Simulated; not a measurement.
# Monolayer HfNCl, strain -4 %: surface electronic structure, part 2 of 3

How far below the vacuum do the levels of monolayer HfNCl, strain -4 % lie, and where along the normal do they sit? Spin–orbit coupling is left out of the bands unless a step names it.

DFT, PBEsol, plane-wave PAW, scalar-relativistic; PAW set soft_1.

So far, gap on the k-mesh (eV): step 2 (relaxation) 2.38.

## 3. Layer-resolved bands, DOS and potential

The main run: bands along the zone's path, the projected DOS and the planar potential.

File input.yaml:

```yaml
crystal:
  lattice:
    - [3.4220034207, -3.0e-10, 0.0]
    - [-1.7110017101, 2.9635418943, 0.0]
    - [0.0, 0.0, 21.2052067751]
  atoms:
    - { symbol: Cl, position: [0.3333333333, 0.6666666667, 0.6500851186] }
    - { symbol: Hf, position: [0.6666666667, 0.3333333333, 0.5639066061] }
    - { symbol: "N", position: [0.0, 0.0, 0.5402585128] }
    - { symbol: "N", position: [0.6666666667, 0.3333333333, 0.4597414872] }
    - { symbol: Hf, position: [0.0, 0.0, 0.4360933939] }
    - { symbol: Cl, position: [0.3333333333, 0.6666666667, 0.3499148814] }
kpoints:
  mp_grid: { grid: [12, 12, 1] }
scf:
  occupations: { method: fermi_dirac, width: 0.02 }
  n_extra_bands: 8
hamiltonian:
  xc: pbesol
  pseudopotentials: { kind: paw, paw: { folder: soft_1 }, xc_functional: pbe }
output:
  forces: true
  write_potential: true
  volumetric_format: []
  dos:
    projected: true
    de: 0.05
    e_range: [-30, 12]
    method: { smearing: { sigma: 0.12, scheme: gaussian } }
  eigenstates:
    kpoints:
      - [0.33333333, 0.33333333, 0.0]
      - [0.31666667, 0.31666667, 0.0]
      - [0.3, 0.3, 0.0]
      - [0.28333333, 0.28333333, 0.0]
      - [0.26666667, 0.26666667, 0.0]
      - [0.25, 0.25, 0.0]
      # [... 40 more points ...]
      - [0.36666667, 0.26666667, 0.0]
      - [0.35, 0.3, 0.0]
    e_range: [-8.0, 6.0]
    unfold:
      supercell_matrix: [[1, 0, 0], [0, 1, 0], [0, 0, 1]]
      layers:
        axis: 3
        edges: [0.161282, 0.426398, 0.573602, 0.576483, 0.838717]
```

Started as:

```bash
> dft run input.yaml --threads 4 --pin off --max-ram 11264MiB --backend cpu --events-out ev --progress --plain --runs-dir out
```

Numbers of over 12 decimals in the logs are rounded to 6 here.

The log of the run:

```text
[...]
Crystal: 6 atoms, lattice volume = 215.047 Å³
Basis set: ecut = 420 eV, 4187 PW (Γ), exchange–correlation on 48×48×288 points (8 copies of the dense FFT grid, shifted against one another)
Bands: 46, of which v1, the nominal top of the filled ones, is band 38 counted from 1 (37 counted from 0)
Symmetry: 12 space group operations
[...]
k-points: 19 of 144
[...]
SCF iter   1: F=—  HF=-34094.397889 eV  |F-HF|=—  |Δ(HF+E_count)|=         —  Δρ=9.38e-2  dr2=2.69e1  ethr=3.10e-3  ⟨swp⟩=8.1  Hψ=3854  notcnv=0
[...]
SCF iter  10: F=-34087.389337 eV  HF=-34087.389337 eV  |F-HF|=1.79e-9  |Δ(HF+E_count)|=   1.17e-7  Δρ=2.33e-6  dr2=1.07e-8  ethr=1.32e-10  ⟨swp⟩=22.4  Hψ=8868  notcnv=0
SCF 1 converged in 10 iterations: F = -34087.389337 eV  dr2 = 1.07e-8
[...]
NSCF: frozen V_eff on 48 k-points
WARN: The output density's exchange-correlation potential varies sharply where the density is thin. Do not read a vacuum level from v_tot or v_xc, or from such a field of the output density. On a cell that repeats whose density bears no net charge and no dipole along the vacuum's axis use v_es (v_loc + v_h of the components); under efield.dipole_correction with no amplitude use v_es + v_field, which holds any externa [...]
SCF converged after 10 iterations
Free energy (F): -34087.389337 eV
[...]
Internal energy: -34087.389337 eV  (E = F + TS)
E sigma→0 (E₀):  -34087.389337 eV
Fermi energy:    2.498067 eV
[...]
--- Forces (eV/Å), atoms counted from 1 ---
  atom   1  Cl    -0.00000000     0.00000000     0.06959107
  atom   2  Hf    -0.00000000    -0.00000000     0.05029881
  atom   3  N      0.00000000     0.00000000     0.01104955
  atom   4  N     -0.00000000    -0.00000000    -0.01104955
  atom   5  Hf     0.00000000     0.00000000    -0.05029881
  atom   6  Cl     0.00000000     0.00000000    -0.06959107
  max |Σ_I F_I| component: 1.85e-17 eV/Å
--- Band table (eV; the first three rows and the last of 19) ---
  k-point 0: bands = [... 34 lower, -0.0312, 0.0040, 0.0040, 1.3089, 4.7956, 4.7956, 5.4583, 5.7984, ... 4 higher]
  k-point 1: bands = [... 34 lower, -0.2410, -0.1619, -0.0113, 1.2657, 4.8348, 4.8535, 5.3278, 5.8661, ... 4 higher]
  k-point 2: bands = [... 34 lower, -0.7032, -0.4097, -0.1160, 1.0603, 4.9288, 4.9987, 5.4206, 6.0342, ... 4 higher]
  k-point 18: bands = [... 34 lower, -1.2124, -0.2259, -0.2259, 0.8109, 3.6906, 4.6074, 6.3955, 6.3955, ... 4 higher]
```

Elapsed: 19 s, on 4 threads of Intel Xeon at 2.50GHz (Skylake/Cascade Lake), shared host; peak memory 0.72 GiB; 69 s of CPU time.

In the SCF lines HF is the Harris–Foulkes energy and dr2 the Hartree energy of the density residual, in eV; the loop may stop once dr2 is under the threshold and the program's other checks hold. Hψ counts applications of the Hamiltonian.

This step gave:

```
free energy                                    : -34087.3893 eV
Fermi energy                                   : 2.498 eV
zero of energy                                 : valence-band maximum
share of occupied states in no projected shell : 0.0029 of the occupied states in the window
```

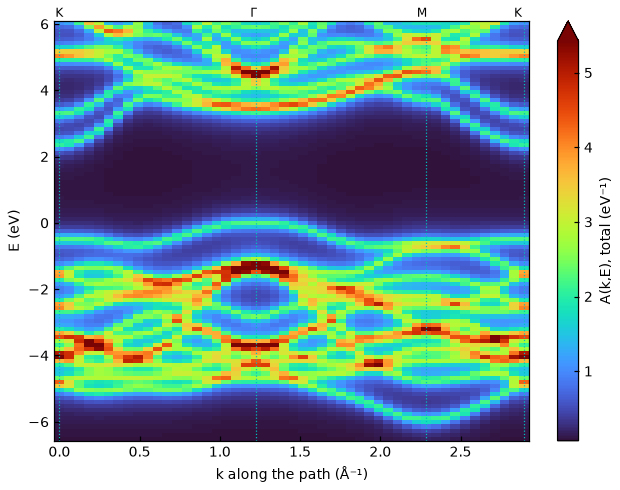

A(k,E), total over k along the path and E. Zero: valence-band maximum.

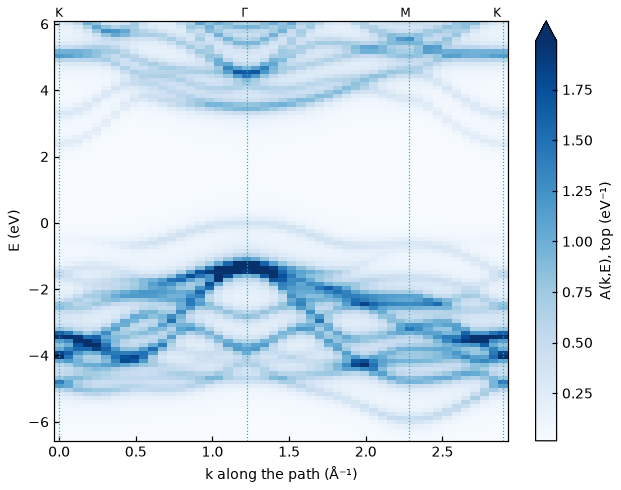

A(k,E), top over k along the path and E. Zero: valence-band maximum.

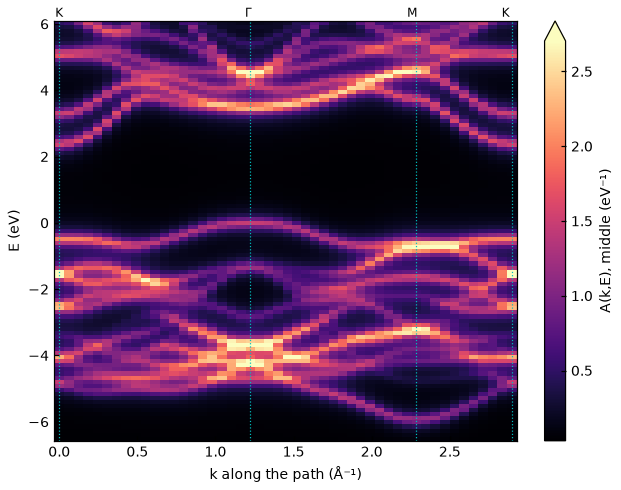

A(k,E), middle over k along the path and E. Zero: valence-band maximum.

Peaks of A(k,E) at the labelled points: for each region the eleven nearest the zero at most, each over 6 % of that point's highest, and the highest may be left out; weight and spread sum the levels within three half widths or 0.3 eV, so near peaks share levels. Peaks of the spectral function, the first 40 of 91 rows:

```csv
point,weight on,E (eV),A (1/eV),weight near the peak,rms spread of levels (eV)
K,total,-4.83,4.536,2,0
K,total,-4.03,6.468,3,0.035
K,total,-3.39,4.741,2,0.016
K,total,-2.53,4.546,2,0
K,total,-1.53,4.449,2,0
K,total,-0.49,2.27,1,0
K,total,2.39,2.22,1,0
K,total,3.29,2.233,1,0
K,total,5.09,4.356,2,0
K,top,-4.83,1.48,0.654,0
K,top,-4.01,2.19,0.966,0.015
K,top,-3.39,2.052,0.902,0.016
K,top,-2.53,0.942,0.4,0
K,top,-1.53,0.591,0.257,0
K,top,2.39,0.257,0.112,0
K,top,3.29,0.322,0.142,0
K,top,5.09,1.25,0.577,0
K,middle,-4.83,1.528,0.67,0
K,middle,-4.07,2.283,1.05,0.026
K,middle,-3.39,0.595,0.178,0.016
K,middle,-2.53,2.618,1.182,0
K,middle,-1.53,3.18,1.445,0
K,middle,-0.49,2.013,0.908,0
K,middle,2.39,1.637,0.744,0
K,middle,3.29,1.503,0.677,0
K,middle,5.09,1.799,0.821,0
Γ,total,-4.69,2.749,3,0.212
Γ,total,-4.25,5.051,4,0.293
Γ,total,-3.67,5.417,3,0.098
Γ,total,-2.81,2.45,1,0
Γ,total,-1.33,8.449,4,0.018
Γ,total,-0.01,2.265,1,0
Γ,total,3.49,4.521,2,0
Γ,total,4.17,3.381,4,0.16
Γ,total,4.51,6.59,4,0.16
Γ,total,5.39,2.525,1,0
Γ,total,5.91,2.387,1,0
Γ,top,-4.69,0.555,0.425,0.224
Γ,top,-4.23,0.662,0.625,0.179
Γ,top,-3.85,1.165,0.866,0.214
```

The DOS has structure finer than the step of the table below, so its rows give means over 2.5 eV, whole bins alone (the curve runs from -17.3 to 5.56 eV). Peaks (eV: height): total -10.64: 106; Hf 4f -10.64: 105; Cl 3p -4.24: 3.99, -3.54: 3.77, -2.24: 4.65, -1.74: 3.04; N 2p -4.24: 2.58, -2.24: 2.21, -1.74: 2.85, -0.64: 4.26; Hf 5d -4.24: 1.87, 3.86: 3.38, 4.36: 3.26, 5.06: 4.69.

* holds the states left over by the projection beside any projected weight of its own. The DOS by E, zero at the valence-band maximum; means over each step; 7 of 9 lines; values in states/eV/cell:

```csv
E (eV),total,Hf 4f,Cl 3p,N 2p,Hf 5d,N 2s,Hf 6s
-15.0,1.67,0.00411,0.00820,0.00489,0.0957,0.0578,0.115
-12.5,1.53,0.0820,0.00204,0.00854,0.291,0.949,0.0886
-10.0,11.2,11.1,0.00637,0.0487,0.0293,0.0442,0.00948
-7.5,0,0,0,5.2e-6,0,0,1.6e-6
-5.0,3.31,0.0114,1.36,0.957,0.749,0.0251,0.121
-2.5,5.16,0.0287,2.72,1.47,0.762,0.0236,0.0556
0.0,1.13,0.00905,0.170,0.772,0.140,0.00239,0.00772
2.5,0.734,0.00103,0.0265,0.0737,0.587,0.00450,0.0173
```

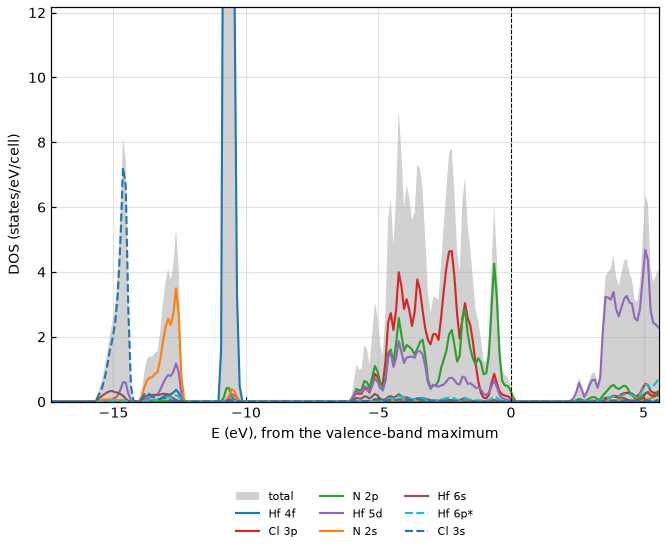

DOS against E. The peaks of deep states run off the scale.

This run's widths, added to any smearing of the DOS itself: Gaussian 0.1 eV, Lorentzian 0.05 eV plus 0.05 an eV of depth. Table of intensity by binding energy, zero at the valence-band maximum; values in % of the maximum within 13 eV:

```csv
binding energy (eV),21.2 eV,40.8 eV,1253.6 eV,1486.7 eV,5950 eV
0.0,8.83,11.2,0.157,0.164,0.343
2.5,82.6,59.6,1.18,1.27,3.29
5.0,37.1,36.1,0.784,0.858,2.65
7.5,0.993,1.59,0.978,0.981,1.07
10.0,-,11.1,20.3,20.3,20.4
12.5,-,22.3,3.68,3.76,5.79
15.0,-,12.7,1.54,1.74,7.98
```

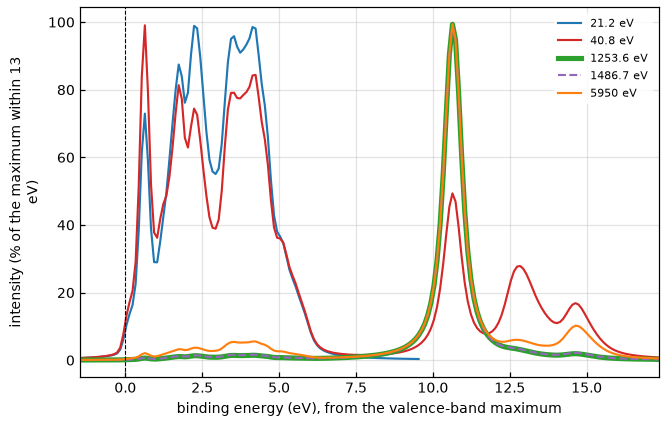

Intensity, plotted against binding energy.

Maxima picked by a test of local sharpness, so broad peaks and shoulders can be missing; peaks within 0.45 eV of a curve's cut are left out. Valence peaks, by row:

```csv
photon energy (eV),binding energy (eV),height (% of the maximum within 13 eV),main shell,its share (%)
21.2,4.161,99.32,Cl 3p,42.59
21.2,3.511,96.37,Cl 3p,44.37
21.2,2.261,100,Cl 3p,56.48
21.2,1.761,88.28,Cl 3p,43.15
21.2,0.6108,73.47,N 2p,69.77
40.8,14.66,16.89,Cl 3s,63.35
40.8,12.81,27.97,N 2s,53.4
40.8,10.66,49.58,Hf 4f,86.47
40.8,4.211,85.29,N 2p,53.39
40.8,3.461,79.59,N 2p,50.75
40.8,2.261,75,N 2p,63.09
40.8,1.761,82.28,N 2p,71.35
40.8,0.6108,100,N 2p,85.88
1254,10.66,100,Hf 4f,99.9
1487,10.66,100,Hf 4f,99.88
5950,14.66,10.25,Cl 3s,85.35
5950,12.71,6.064,Hf 4f,44.62
5950,10.66,100,Hf 4f,99.44
```

The planar mean, electrostatic potential oscillates, so the rows of the table below give means over windows of 1 Å about each position, cut where the curve ends. Its maxima inside the range that stand out by 2 % of the span (Å: eV): 8.2: -1.78, 10.6: 1.51, 13.0: -1.78. Its minima: 7.5: -5.42, 9.6: -13.8, 11.6: -13.8, 13.7: -5.42.

From the valence-band maximum. Planar mean, electrostatic potential against z; means over each step:

```csv
z (Å),"planar mean, electrostatic potential (eV)"
0,6.40
1,6.40
2,6.40
3,6.40
4,6.39
5,6.38
6,5.84
7,-1.48
8,-3.52
9,-9.11
10,-7.46
11,-4.44
12,-10.8
13,-3.53
14,-3.22
15,5.22
16,6.36
17,6.39
18,6.40
19,6.40
20,6.40
21,6.40
```

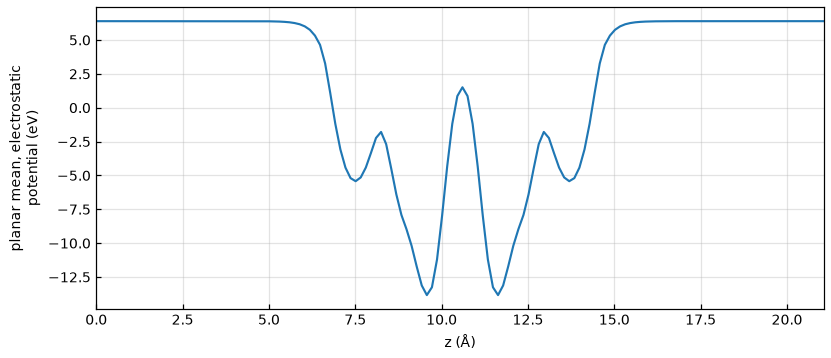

Planar mean, electrostatic potential against z.

The intensity has structure finer than the step of the table below, so its rows give means over 1 eV, whole bins alone (the curve runs from -17.3 to 1.46 eV). Peaks (eV: height): Cl K-beta -2.3: 100.0; Cl K-beta, E along x -2.3: 100; Cl K-beta, E along y -2.3: 100; Cl K-beta, E along z -3.7: 99.0, -2.3: 99.4; Cl L2,3 -14.6: 99.4.

Shapes are the site's partial DOS without matrix elements, which overweights lines from ligand s bands. Table of intensity by emission energy less the core level's binding energy, zero at the valence-band maximum; means over each step; 7 of 10 lines; values in % of the unpolarised maximum:

```csv
emission energy less the core level's binding energy (eV),Cl K-beta,"Cl K-beta, E along x","Cl K-beta, E along y","Cl K-beta, E along z","Cl L2,3",Hf L-beta5,N K
-16,0.419,0.390,0.390,0.477,16.6,18.3,0.156
-15,0.648,0.574,0.574,0.795,74.5,23.9,0.341
-14,0.646,0.579,0.579,0.778,44.3,29.3,0.431
-13,0.672,0.646,0.646,0.724,10.4,32.3,0.640
-12,0.779,0.766,0.766,0.804,3.53,31.7,0.572
-11,1.10,1.07,1.07,1.15,1.93,29.6,2.57
-10,1.34,1.30,1.30,1.41,1.21,28.9,1.57
-9,1.69,1.67,1.67,1.74,0.730,30.9,0.614
-8,2.59,2.56,2.56,2.64,0.533,37.1,0.768
-7,4.78,4.78,4.78,4.79,0.439,48.7,1.54
-6,13.1,13.3,13.3,12.7,0.677,66.2,9.17
-5,41.6,39.2,39.2,46.4,2.06,85.7,31.1
-4,83.5,79.1,79.1,92.4,2.73,98.2,57.8
-3,87.5,90.5,90.5,81.6,1.52,96.9,41.4
-2,87.3,88.5,88.5,84.8,0.554,84.7,64.9
-1,35.6,39.4,39.4,28.1,0.231,67.5,63.6
0,11.8,12.1,12.1,11.3,0.254,49.7,22.1
```

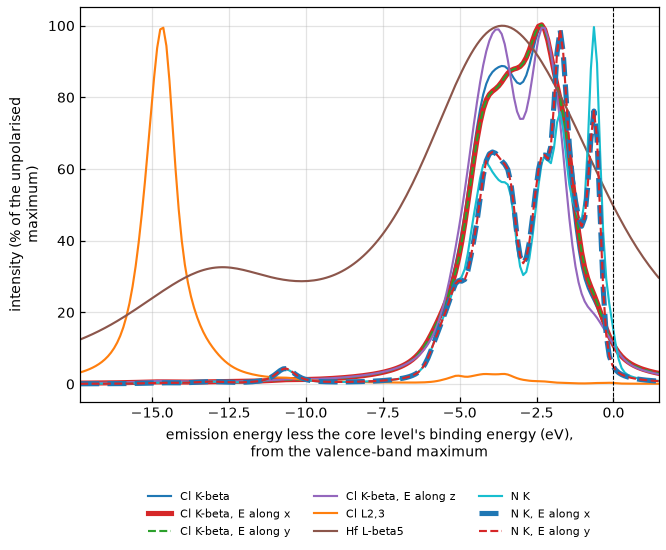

Intensity against emission energy less the core level's binding energy.

Sums over each group's atoms; left-over states aren't shared out by site. Site centres, by row:

```csv
group,element,shell,occupied states,centre of occupied part (eV),centre up to the window's top (eV)
layer 1,Cl,3s,1.858,-14.25,-13.92
layer 1,Cl,3p,5.333,-3.095,-2.692
layer 2,Hf,6s,0.4965,-9.375,-6.195
layer 2,Hf,5d,2.584,-5.339,0.3249
layer 2,Hf,4f,13.99,-10.63,-10.63
layer 2,N,2s,1.377,-12.47,-11.57
layer 2,N,2p,4.08,-2.791,-2.206
layer 3,N,2s,1.377,-12.47,-11.57
layer 3,N,2p,4.08,-2.791,-2.206
layer 3,Hf,6s,0.4965,-9.375,-6.195
layer 3,Hf,5d,2.584,-5.339,0.3249
layer 3,Hf,4f,13.99,-10.63,-10.63
other layers,Cl,3s,1.858,-14.25,-13.92
other layers,Cl,3p,5.333,-3.095,-2.692
```

(Continued in part 3 of 3.)

[Logs are printed without paths, hosts, clocks, repeated set-up lines and the standing remarks that a program may print on its own settings, such as how far it seeks lower states.]

[Hosts, paths, dates, database ids (printed as entryN), source tags and the programs' standing remarks are cut or masked in the printed files.]

[Maps of the electrostatic potential energy from the program leave out the sawtooth potential of an applied field or a dipole correction, so their vacuum need not be flat; work functions include it.]
